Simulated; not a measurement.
**Single-point calculation, with input and output: Co$_{5}$HC (part 1 of 3)**

System: Co$_{5}$HC (slab, 7 atoms in the cell).
Method: DFT, PBEsol, plane waves, PAW, spin-polarised.

The structure derives from an entry of the Crystallography Open Database. Figures and captions count atoms from 1; the log counts them from 0 in places.

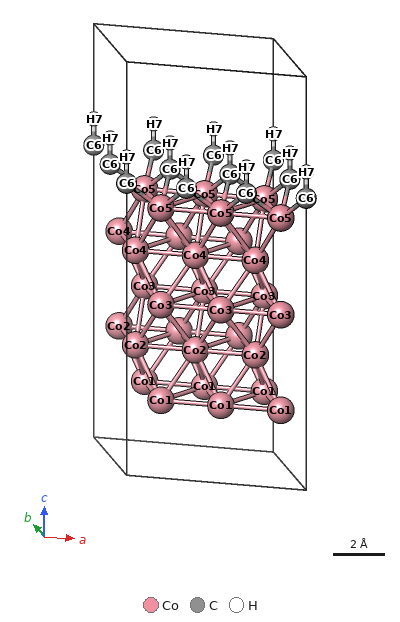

**Figure 1.** The input geometry (ball-and-stick view of the 3 × 2 repeat of the cell, with the vacuum cut short, seen slightly off an axis; atoms are numbered from 1 in the order of the input). An atom can appear more than once, as a periodic image.

## Input file
```yaml
crystal:
  lattice:
    - [2.4564223074, 0.0, 0.0]
    - [-1.2282111537, 2.1273241206, 0.0]
    - [0.0, 0.0, 28.03882722]
  atoms:
    - { symbol: Co, position: [0.6666666667, 0.3333333333, 0.3031510531], spin: 1.94 }
    - { symbol: Co, position: [0.3333333333, 0.6666666667, 0.3739352835], spin: 1.87 }
    - { symbol: Co, position: [0.6666666667, 0.3333333333, 0.4459701135], spin: 1.83 }
    - { symbol: Co, position: [0.3333333333, 0.6666666667, 0.5153446914], spin: 1.86 }
    - { symbol: Co, position: [0.6666666667, 0.3333333333, 0.5904464638], spin: 1.92 }
    - { symbol: C, position: [0.0, 0.0, 0.6317896016], spin: 1.0 }
    - { symbol: H, position: [0.0, 0.0, 0.6711266097] }
basis:
  ecutwfc: 420
kpoints:
  mp_grid: { grid: [12, 12, 1], shift: [0.5, 0.5, 0.0] }
hamiltonian:
  xc: pbesol
scf:
  occupations: { method: cold, width: 0.15 }
output:
  forces: true
  eigenvalues: true
magnetization:
  spin_polarized: true
efield:
  axis: 3
  dipole_correction: true
  ramp_width: 0.04
```

Machine: 2 threads of Arm Neoverse V2, 24 GiB of memory available, shared host.

Run as:
```bash
dft run input.yaml --threads 2 --pin off --max-ram 5120MiB --backend cpu --events-out ev --progress --plain --runs-dir out
```

## Log
```
Warning: crystal.symmetry: narrowed to the stabiliser of the k-point mesh — unitary ops 6 → 2; excluded 4 operations that carry a point of the 12×12×1 mesh (shift [0.5, 0.5, 0]) off the mesh (the run samples exactly the mesh kpoints.mp_grid names, as under crystal.symmetry.detect: false, and its converged state has the mesh's symmetry, not the crystal's; ε∞, the Born charges and the force constants of a linear response (`dielectric:` by the response, `phonons.method: dfpt`) are averaged over those of the crystal's operations that the state keeps within a tolerance, where `mesh_tensors`, `unaveraged_element` or `gamma_mean_max_change_ev_ang2` stands beside them; a row that `dielectric.field_direction` solves alone is averaged likewise, with nothing beside; a Γ-centred mesh of equal divisions is mapped onto itself by every operation and keeps the whole group, as does a half-shifted one under kpoints.further_shifts: images)
Engine: dft, aarch64-unknown-linux-gnu
Pseudopotentials: kind: paw
Pseudopotential: Co, paw, valence charge 17, recommended cutoff 420 eV (normal), Co.paw
Pseudopotential: C, paw, valence charge 4, recommended cutoff 420 eV (normal), C.paw
Pseudopotential: H, paw, valence charge 1, recommended cutoff 420 eV (normal), H.paw
Functional definition: PBEsol
  exchange = pbesol_x
  correlation = pbesol_c
Crystal: 7 atoms, lattice volume = 146.520 Å³
Basis set: ecut = 420 eV, 2763 PW (Γ), exchange–correlation on 36×36×384 points (8 copies of the dense FFT grid, shifted against one another)
Bands: 61, of which v1, the nominal top of the filled ones, is band 45 counted from 1 (44 counted from 0)
Symmetry: 2 space group operations
k-points: 42 of 144 (time reversal used)
Non-local potential: Co, projectors of the file, l = 0: 3, l = 1: 2, l = 2: 3, l = 3: 1
Non-local potential: C, projectors of the file, l = 0: 2, l = 1: 2, l = 2: 1
Non-local potential: H, projectors of the file, l = 0: 2, l = 1: 1
PAW form: soft (Blöchl's): semilocal exchange-correlation on the pseudo side does not see the compensation charge
PAW frozen core: Co, regenerated for the run's functional, and the local potential with it (the file was generated under x = pbe(κ = 0.804, μ = 0.2195149727645171), c = pbe(β = 0.06672455060314922))
PAW frozen core: C, regenerated for the run's functional, and the local potential with it (the file was generated under x = pbe(κ = 0.804, μ = 0.2195149727645171), c = pbe(β = 0.06672455060314922))
PAW one-centre angular grid: Co, 590 points (default); XC on 64 Gauss nodes
PAW one-centre angular grid: C, 110 points (default); XC on 64 Gauss nodes
PAW one-centre angular grid: H, 110 points (default); XC on 64 Gauss nodes
Initial density: superposition of atomic densities (neutral atoms: chi_scale 0, normalization atom)
Starting moments: Σ|m| = 10.42 μB on 6 of 7 sites
Initial wavefunctions: pseudopotential atomic-orbital guess
Functional: x = pbesol(κ = 0.804, μ = 0.12345679012345678), c = pbesol(β = 0.046)
```

Cost: the run behind this (7 atoms in its input) needed 1.7 min of wall time on 2 threads of Arm Neoverse V2. The machine was shared, and the program was a development build.
